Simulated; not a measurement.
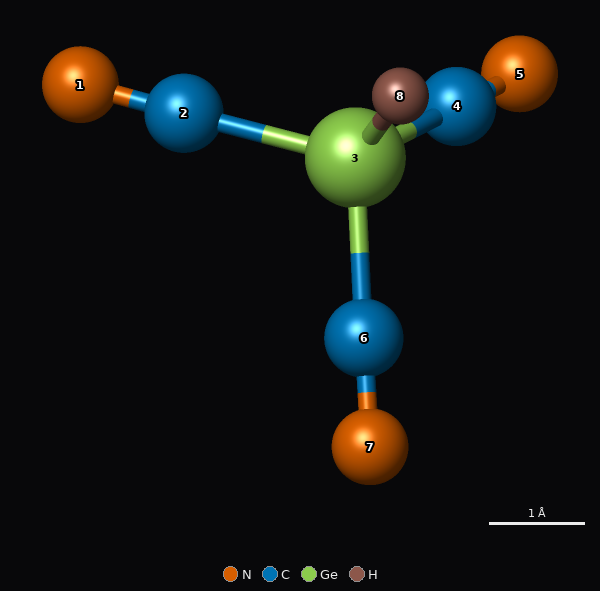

Fig. 1: The structure as given in the input (ball-and-stick view, seen at a tilt; atoms are numbered from 1 in the order of the input). Sticks mark near contacts. Bond lengths as drawn: C–Ge 1.90 Å, C–N 1.15 Å and Ge–H 1.52 Å.

# Molecular dynamics of C3HGeN3 (part 1 of 2)

System: C3HGeN3, SMILES N#[C][GeH]([C]#N)[C]#N.
Method: RKS PBE/def2-SVP.

The geometry comes from this level: PBE0-D4/def2-TZVP. Figures and captions count atoms from 1; the log counts them from 0 in places.

**The input**
```yaml
crystal:
  periodic: [false, false, false]
  atoms:
    - {symbol: N, position_ang: [1.864461, -0.851544, 2.087727]}
    - {symbol: C, position_ang: [1.175065, -0.649544, 1.189437]}
    - {symbol: Ge, position_ang: [0.049540, -0.361409, -0.319901]}
    - {symbol: C, position_ang: [0.544614, 1.304907, -1.098508]}
    - {symbol: N, position_ang: [0.848646, 2.296119, -1.596563]}
    - {symbol: C, position_ang: [-1.736724, -0.189607, 0.318616]}
    - {symbol: N, position_ang: [-2.823866, -0.110043, 0.685745]}
    - {symbol: H, position_ang: [0.170462, -1.495979, -1.322252]}
basis:
  gaussian: {orbitals: def2-SVP}
hamiltonian: {xc: {name: PBE}}
md: {timestep: 2 fs, n_steps: 20, ensemble: nvt_langevin, temperature: 1000, initial_velocities: maxwell_boltzmann, friction: 0.01, seed: 36}
```

Hardware: 4 threads of Intel Xeon, 15 GiB of memory available, shared host.

Command:
```bash
dft run in.yaml --threads 4 --pin off --events-out ev --progress --plain --max-ram 10444MiB
```

**Log**
```
Functional definition: PBE
  name "PBE"
  cite "Perdew, Burke & Ernzerhof, Phys. Rev. Lett. 77, 3865 (1996) doi:10.1103/PhysRevLett.77.3865"
  parent pbe
  parameter kappa = 0.804
  parameter beta = 0.06672455060314922
  exchange = pbe_x(kappa = kappa, mu = beta*pi^2/3)
  correlation = pbe_c(beta = beta)
1399 factors; their error is unknown
mean field evaluation 1: about -64070.5096 eV, gradient 7.5e1 eV
mean field evaluation 2: about -63985.0059 eV, gradient 2.0e2 eV
mean field evaluation 4: about -64082.0946 eV, gradient 2.1e1 eV
mean field evaluation 8: about -64082.9068 eV, gradient 1.5e-1 eV
mean field evaluation 16: about -64082.8175 eV, gradient 7.7e-4 eV
mean field -64082.81752746 eV, -2355.0001072402 hartree, gradient 5.1e-5 eV, S^2 0.000000; 0 other end points of the search recorded, 0 dependent functions left out
the calculation of the forces begins
reference -64082.81755526 eV, -2355.0001082621 hartree; 36, 36 occupied and 85, 85 virtual orbitals, 1399 factors
md step     0: t =     0.00 fs  T =   875.0 K  F+E_penalty+E_count = -64082.81752746 eV  E_kin = 0.904820 eV  (28 SCF iters)
these checks for a lower state are left out or cut short: starts, cluster_reference, orbital_swaps, neighbouring_geometries, increment
1399 factors; their error is unknown
mean field -64082.65221046 eV, -2354.9940319528 hartree, gradient 1.7e-5 eV, S^2 0.000000; 0 other end points of the search recorded, 0 dependent functions left out
[... from here on the field's lines of each further geometry are left out, up to the last ...]
md step     1: t =     2.00 fs  T =   699.8 K  F+E_penalty+E_count = -64082.65221046 eV  E_kin = 0.723698 eV  (32 SCF iters)
md step     2: t =     4.00 fs  T =   798.4 K  F+E_penalty+E_count = -64082.67637460 eV  E_kin = 0.825625 eV  (32 SCF iters)
md step     3: t =     6.00 fs  T =   887.1 K  F+E_penalty+E_count = -64082.67820272 eV  E_kin = 0.917376 eV  (33 SCF iters)
md step     4: t =     8.00 fs  T =   787.7 K  F+E_penalty+E_count = -64082.58006720 eV  E_kin = 0.814547 eV  (32 SCF iters)
md step     5: t =    10.00 fs  T =   748.3 K  F+E_penalty+E_count = -64082.54705053 eV  E_kin = 0.773826 eV  (33 SCF iters)
md step     6: t =    12.00 fs  T =   738.0 K  F+E_penalty+E_count = -64082.51484672 eV  E_kin = 0.763189 eV  (33 SCF iters)
md step     7: t =    14.00 fs  T =   791.3 K  F+E_penalty+E_count = -64082.54334350 eV  E_kin = 0.818219 eV  (32 SCF iters)
md step     8: t =    16.00 fs  T =   707.9 K  F+E_penalty+E_count = -64082.50579711 eV  E_kin = 0.732046 eV  (32 SCF iters)
md step     9: t =    18.00 fs  T =   802.2 K  F+E_penalty+E_count = -64082.50060793 eV  E_kin = 0.829535 eV  (32 SCF iters)
md step    10: t =    20.00 fs  T =   795.7 K  F+E_penalty+E_count = -64082.45457839 eV  E_kin = 0.822767 eV  (33 SCF iters)
md step    11: t =    22.00 fs  T =   677.6 K  F+E_penalty+E_count = -64082.35603238 eV  E_kin = 0.700700 eV  (32 SCF iters)
md step    12: t =    24.00 fs  T =   686.2 K  F+E_penalty+E_count = -64082.31043003 eV  E_kin = 0.709590 eV  (32 SCF iters)
md step    13: t =    26.00 fs  T =   781.5 K  F+E_penalty+E_count = -64082.28488788 eV  E_kin = 0.808124 eV  (34 SCF iters)
md step    14: t =    28.00 fs  T =   648.0 K  F+E_penalty+E_count = -64082.25915605 eV  E_kin = 0.670064 eV  (33 SCF iters)
md step    15: t =    30.00 fs  T =   566.7 K  F+E_penalty+E_count = -64082.17911828 eV  E_kin = 0.585976 eV  (32 SCF iters)
md step    16: t =    32.00 fs  T =   509.8 K  F+E_penalty+E_count = -64082.20895184 eV  E_kin = 0.527140 eV  (33 SCF iters)
md step    17: t =    34.00 fs  T =   568.7 K  F+E_penalty+E_count = -64082.34324047 eV  E_kin = 0.588086 eV  (32 SCF iters)
md step    18: t =    36.00 fs  T =   584.3 K  F+E_penalty+E_count = -64082.32506705 eV  E_kin = 0.604219 eV  (33 SCF iters)
md step    19: t =    38.00 fs  T =   427.3 K  F+E_penalty+E_count = -64082.29862430 eV  E_kin = 0.441827 eV  (33 SCF iters)
the calculation of the forces begins
reference -64082.40761844 eV, -2354.9850433618 hartree; 36, 36 occupied and 85, 85 virtual orbitals, 1399 factors
1399 factors; their error is unknown
mean field evaluation 192: about -64082.4956 eV, gradient 3.3e-1 eV
mean field -64082.40759027 eV, -2354.9850423266 hartree, gradient 1.1e-5 eV, S^2 0.000000; 1 other end points of the search recorded, 0 dependent functions left out
the calculation of the forces begins
reference -64082.40761844 eV, -2354.9850433618 hartree; 36, 36 occupied and 85, 85 virtual orbitals, 1399 factors
md step    20: t =    40.00 fs  T =   479.9 K  F+E_penalty+E_count = -64082.40759027 eV  E_kin = 0.496219 eV  (33 SCF iters)
```

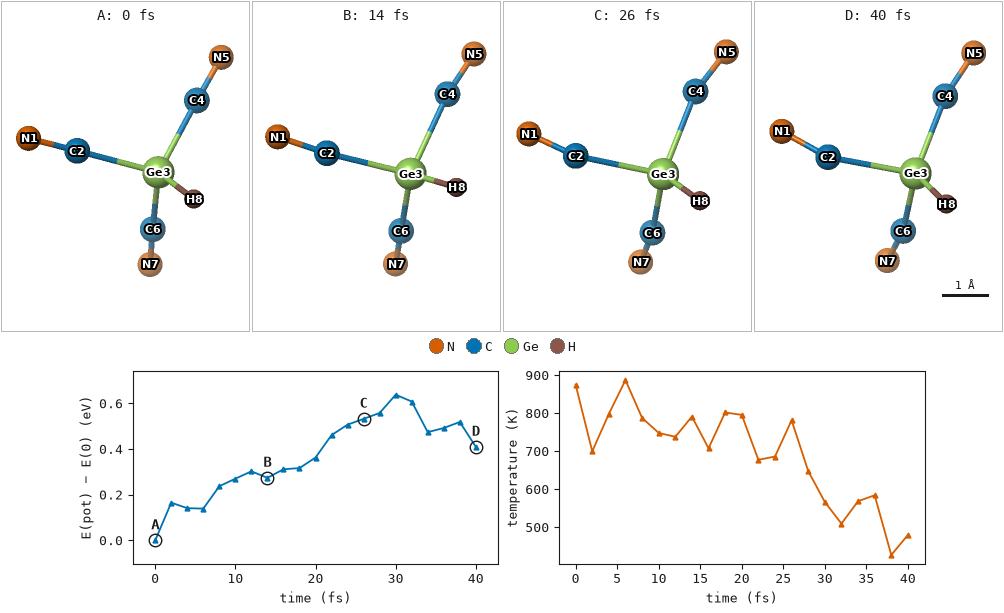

Fig. 2: Frames of the molecular dynamics (ball-and-stick, seen at a tilt) above the curves, on which the letters mark them. The trajectory kept here has 21 frames over 40 fs. The temperature starts at 875 K, ranges from 427 to 887 K and averages 611 K over the second half. The potential energy ends 0.410 eV above its first value. After an unweighted best fit of the last frame on the first, the root-mean-square displacement is 0.23 Å, and N1 has moved furthest (0.39 Å).

```
Total energy: -64082.40761844 eV, -2354.9850433618 hartree
Atom 0 at     1.530976    -0.722996     2.121385 Å, force     0.435214    -0.264239     0.782197 eV/Å
Atom 1 at     0.935314    -0.943403     1.141478 Å, force    -0.556396     0.697433    -1.519872 eV/Å
Atom 2 at    -0.033906    -0.405748    -0.509418 Å, force     0.549631     0.167472     1.768358 eV/Å
Atom 3 at     0.716178     1.338959    -0.953988 Å, force     0.398841     1.744621    -1.520797 eV/Å
Atom 4 at     1.074146     2.374757    -1.444108 Å, force    -0.756935    -2.400607     1.311477 eV/Å
Atom 5 at    -1.774880    -0.191025     0.263505 Å, force    -4.162851     1.392183     2.766248 eV/Å
Atom 6 at    -2.765940     0.053526     0.940532 Å, force     3.933144    -1.096829    -2.865464 eV/Å
Atom 7 at    -0.044528    -1.525067    -1.502376 Å, force     0.159351    -0.240034    -0.722147 eV/Å
Dipole moment:    -0.002807    -0.527078    -0.713216 e Å
```

**Trajectory as extended XYZ (Å, eV, eV/Å), 21 frames, from step=0 to step=20**
```
8
Properties=species:S:1:pos:R:3:forces:R:3 step=0 time_fs=0.0 energy=-64082.81753 temperature=875.0
N     1.8645   -0.8515    2.0877    1.6386  -0.4762   2.1388
C     1.1751   -0.6495    1.1894   -1.4524   0.4088  -1.9110
Ge    0.0495   -0.3614   -0.3199   -0.0008   0.0047   0.0040
C     0.5446    1.3049   -1.0985   -0.6394  -2.1089   1.0356
N     0.8486    2.2961   -1.5966    0.7230   2.3601  -1.1808
C    -1.7367   -0.1896    0.3186    2.2959  -0.1856  -0.7899
N    -2.8239   -0.1100    0.6857   -2.5854   0.1925   0.8759
H     0.1705   -1.4960   -1.3223    0.0205  -0.1953  -0.1726
8
Properties=species:S:1:pos:R:3:forces:R:3 step=1 time_fs=2.0 energy=-64082.65221 temperature=699.8
N     1.8514   -0.8566    2.1002   -0.0608  -0.0025  -0.1046
C     1.1618   -0.6713    1.1690    0.4095  -0.1203   0.5603
Ge    0.0468   -0.3648   -0.3257   -0.4373   0.0717  -0.4128
C     0.5644    1.3100   -1.0989   -0.4645  -1.2455   0.6972
N     0.8695    2.3125   -1.5939    0.4454   1.3950  -0.7015
C    -1.7576   -0.1848    0.3419    8.0800  -0.7092  -2.8741
N    -2.8076   -0.0997    0.6998   -7.8659   0.6429   2.7063
H     0.1983   -1.4537   -1.4011   -0.1063  -0.0321   0.1294
8
Properties=species:S:1:pos:R:3:forces:R:3 step=2 time_fs=4.0 energy=-64082.67638 temperature=798.4
N     1.8410   -0.8600    2.1121   -1.5667   0.3539  -2.1918
C     1.1456   -0.6881    1.1515    2.1079  -0.5651   2.8689
Ge    0.0440   -0.3688   -0.3326   -0.4599  -0.1237  -1.0909
C     0.5828    1.3077   -1.0959    0.2335   1.2885  -0.4620
N     0.8912    2.3359   -1.5956   -0.2926  -1.1047   0.5117
C    -1.7528   -0.1804    0.3524    5.9996  -0.6251  -2.2794
N    -2.8125   -0.0818    0.7205   -5.8058   0.5417   2.0544
H     0.2154   -1.4214   -1.4885   -0.2159   0.2344   0.5892
8
Properties=species:S:1:pos:R:3:forces:R:3 step=3 time_fs=6.0 energy=-64082.67820 temperature=887.1
N     1.8290   -0.8598    2.1188   -2.0982   0.4318  -2.9708
C     1.1340   -0.7023    1.1427    2.7159  -0.7028   3.6951
Ge    0.0406   -0.3731   -0.3407   -0.0096  -0.1347  -1.5498
C     0.6048    1.3077   -1.0914    0.7562   3.3386  -1.3725
N     0.9114    2.3615   -1.5963   -0.8621  -3.1592   1.4813
C    -1.7273   -0.1802    0.3522   -0.7158   0.0231   0.0223
N    -2.8295   -0.0586    0.7473    0.4868  -0.0643  -0.1361
H     0.2275   -1.3776   -1.5587   -0.2731   0.2674   0.8305
8
Properties=species:S:1:pos:R:3:forces:R:3 step=4 time_fs=8.0 energy=-64082.58007 temperature=787.7
N     1.8119   -0.8547    2.1167   -1.1492   0.1727  -1.6468
C     1.1305   -0.7181    1.1490    1.6118  -0.4207   2.1081
Ge    0.0364   -0.3797   -0.3493    0.6539   0.2361  -1.5060
C     0.6306    1.3202   -1.0878    0.5921   3.1248  -1.2335
N     0.9273    2.3769   -1.5937   -0.8189  -3.1852   1.4933
C    -1.7059   -0.1794    0.3506   -5.0518   0.5825   1.6393
N    -2.8416   -0.0358    0.7770    4.4470  -0.5805  -1.6370
H     0.2370   -1.3211   -1.6018   -0.2850   0.0704   0.7826
8
Properties=species:S:1:pos:R:3:forces:R:3 step=5 time_fs=10.0 energy=-64082.54705 temperature=748.3
N     1.7905   -0.8483    2.1104    1.0672  -0.2599   1.5259
C     1.1321   -0.7349    1.1657   -0.8990   0.0927  -1.5116
Ge    0.0319   -0.3872   -0.3584    1.0957   0.8619  -0.9754
C     0.6582    1.3437   -1.0872   -0.2049   0.6489  -0.0489
N     0.9385    2.3804   -1.5868   -0.2020  -1.1116   0.5097
C    -1.7023   -0.1750    0.3550   -5.9777   0.7818   2.0673
N    -2.8422   -0.0162    0.8028    5.3750  -0.7715  -2.0835
H     0.2365   -1.2644   -1.6233   -0.2543  -0.2424   0.5164
```
